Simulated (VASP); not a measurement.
## TePt: pressure against volume, fitted and tested on a withheld row

The database entry behind the starting cell differs from later determinations by our own check (c about 0.8 % long), so it need not match the best structure at ambient conditions.

System: TePt, 2 Te and 2 Pt in the cell, space group R-3m. From the study “A VASP study of TePt (PBEsol): structure first, properties next”.

Method: PBEsol; plane waves and PAW (Te, Pt) (VASP 6.6.1). Settings shared by all rows: PAW datasets (Te, Pt), PAW release PBE 64, 7×7×7 k-mesh, ENCUT 400 eV, ISMEAR 0, SIGMA 0.05 eV. Spin-orbit coupling is left out, and with elements this heavy it would split and shift bands near the Fermi level. The k-sampling is coarse for a metal, so the Fermi level, pressures and the shape of the cell carry errors. Modes at Γ alone can't show that the crystal is stable at other wave vectors. The bonds form layers, and without a dispersion term the spacing between them, and what depends on it, is unreliable. No search among competing phases was made, and a listed structure need not be the one stable at ambient conditions. All values are for a static lattice at zero temperature.

Each row is one run; the cell is scaled evenly and the fractional positions agree within 0.0002.

The table, with one value held back:

| volume (Å³/atom) | pressure (GPa) |
| --- | --- |
| 21.091 | ? |
| 21.539 | 6.09 |
| 21.988 | 2.87 |
| 22.437 | 0.02 |
| 22.886 | -2.48 |
| 23.334 | -4.69 |
| 23.783 | -6.65 |

Choose a law, fit it, and give the withheld pressure (volume = 21.091 Å³/atom).

**Law.** The bulk modulus is B = −dP/d ln V, and it changes with volume, so the pressure is fitted as a parabola in u = ln(V/22.437). In symbols, P = c0 + c1 u + c2 u², with pressure in GPa.

**Fit.** Least squares on 6 rows gives c0 = 0.033604, c1 = -134.192 and c2 = 338.048.

```csv
volume (Å³/atom),u,computed,fit,computed − fit
21.539,-0.040846,6.09,6.079,0.011
21.988,-0.020215,2.87,2.884,-0.014
22.437,0,0.02,0.034,-0.014
22.886,0.019814,-2.48,-2.493,0.013
23.334,0.0392,-4.69,-4.707,0.017
23.783,0.05826,-6.65,-6.637,-0.013
```

At V = 22.437, where u = 0, the slope gives B = −dP/d ln V = 134 GPa. The fit crosses zero pressure at u = 2.5e-4, V = 22.44 Å³/atom.

Shape and fractional positions are held, so this modulus can lie above that of a cell free to relax.

**Prediction.** At volume = 21.091 Å³/atom, u = -0.061865, so the law predicts 9.629 GPa. The computed value is 9.73 GPa, 0.101 above the prediction (1.0 % of it). The row lies beyond the fitted rows, so this is an extrapolation. The miss is 7.3 times the rms residual of the fit, 0.014.

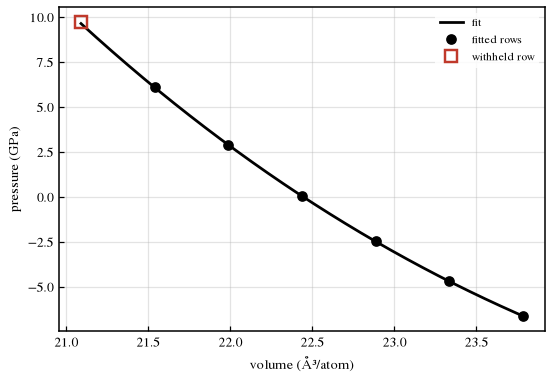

The rows, the fitted law and the withheld row.

Measured cost of this study's runs, whether or not they are used above (VASP, SCF, PBEsol, TePt, 4 atoms, k-mesh 7×7×7, cutoff 400 eV): 6 runs, 32 to 34 s each, on 4 MPI ranks of AMD EPYC 9R45 (Zen 5), shared host.

[Lines on the potential files, build, host, timing and source positions are cut from VASP's logs without a mark.]

[Logs are printed without paths, hosts, clocks, repeated set-up lines and the standing remarks that a program may print on its own settings, such as how far it seeks lower states.]

[Hosts, paths, dates, database ids (printed as entryN), source tags and the programs' standing remarks are cut or masked in the printed files.]

[A measured line is paired with the nearest computed mode of its activity, which favours agreement.]

[In band tables of VASP the shares of atoms and orbitals are scaled to a sum of 1 inside the atoms' spheres.]
